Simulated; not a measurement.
# S: crystal structure

S in the orthorhombic space group Pnnm, a = 4.842 Å, b = 9.290 Å and c = 14.966 Å. This is the relaxed structure, by r²SCAN.

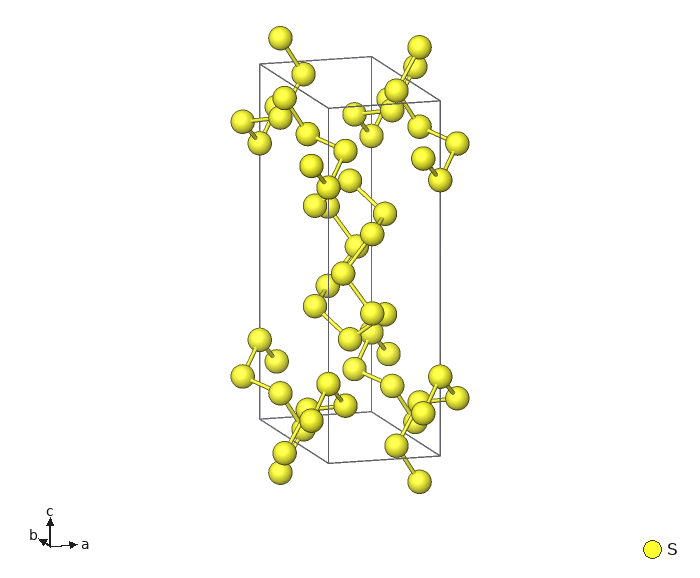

Thin lines mark the conventional cell. Atoms beyond the cell are drawn where they complete the neighbours of those inside.

Each S has two S neighbours, 2.06 Å away. The bonds drawn end within small groups of atoms, which aren't bound to one another.

The conventional cell holds 24 formula units in 673.2 Å³, which makes a density of 1.90 g/cm³. The run says nothing on whether this crystal structure is the stable one.

Measured cost: 6.1 min on 2 threads of Arm Neoverse V2, shared host (cell relaxation, r2SCAN, S, 24 atoms, k-mesh 6×3×2, cutoff 500 eV).
